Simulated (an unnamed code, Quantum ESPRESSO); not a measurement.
System: SiC (Moissanite 3C), space group F-43m.

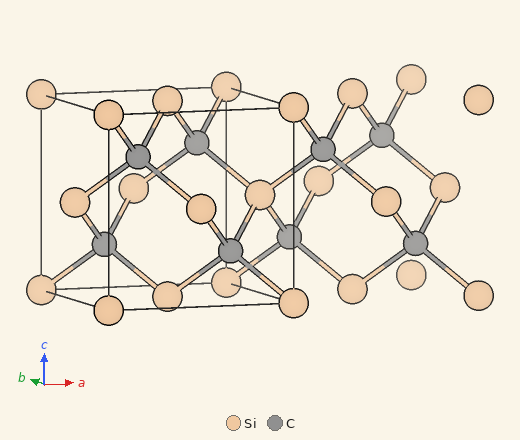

The structure (silicon light orange, carbon grey). Bonds to atoms that aren't drawn are left out. 2×1×1 conventional cells are drawn. Some periodic images of atoms are drawn too.

Symmetry: F-43m, No. 216, cubic system. Conventional cell: a = 4.325 Å, b = 4.325 Å, c = 4.325 Å, α = 90.00°, β = 90.00°, γ = 90.00°. Nearest to Si lie 4 C at 1.87 Å. Nearest to C lie 4 Si at 1.87 Å. Farther neighbours are not listed.

```
Si C
1.0
    -2.16262    0.00000    2.16262
     0.00000    2.16262    2.16262
    -2.16262    2.16262    0.00000
Si C
1 1
Direct
  0.00000 0.00000 0.00000
  0.25000 0.25000 0.25000
```

Level of theory: DFT LDA, scalar-relativistic, plane waves, PseudoDojo norm-conserving pseudopotentials, in the unnamed code. Settings: cutoff 1115.67 eV, 12×12×12 k-mesh, fixed occupations, 4×4×4 q-mesh.

**Question.** Predict the Born charge (rows field, columns displacement).

Neutrality makes the Born charges add up to zero. The most electronegative element, C, alone carries negative charge. Mean Born charge (rows field, columns displacement): Si1 2.72, C2 -2.72 e.

Born charge (rows field, columns displacement) (e), principal values of the symmetric part by kind of site:

```csv
atom,atoms with these values,low,middle,high,mean
Si1,1,2.72,2.72,2.72,2.72
C2,1,-2.72,-2.72,-2.72,-2.72
```

In full for Si1:

```
2.72 0.00 0.00
0.00 2.72 0.00
0.00 0.00 2.72
```

Measured cost: 90 s on 8 threads of Intel Xeon at 2.70GHz, shared host (unnamed code, DFPT phonons, LDA, SiC, 2 atoms, k-mesh 12×12×12, cutoff 1115.7 eV, q-mesh 4×4×4).

[Host names and launcher messages were left out of these logs when they were recorded.]

[Logs are printed without paths, hosts, clocks, repeated set-up lines and the standing remarks that a program may print on its own settings, such as how far it seeks lower states.]

[Hosts, paths, dates, database ids (printed as entryN), source tags and the programs' standing remarks are cut or masked in the printed files.]

[This study's Quantum ESPRESSO runs used version 7.5.]
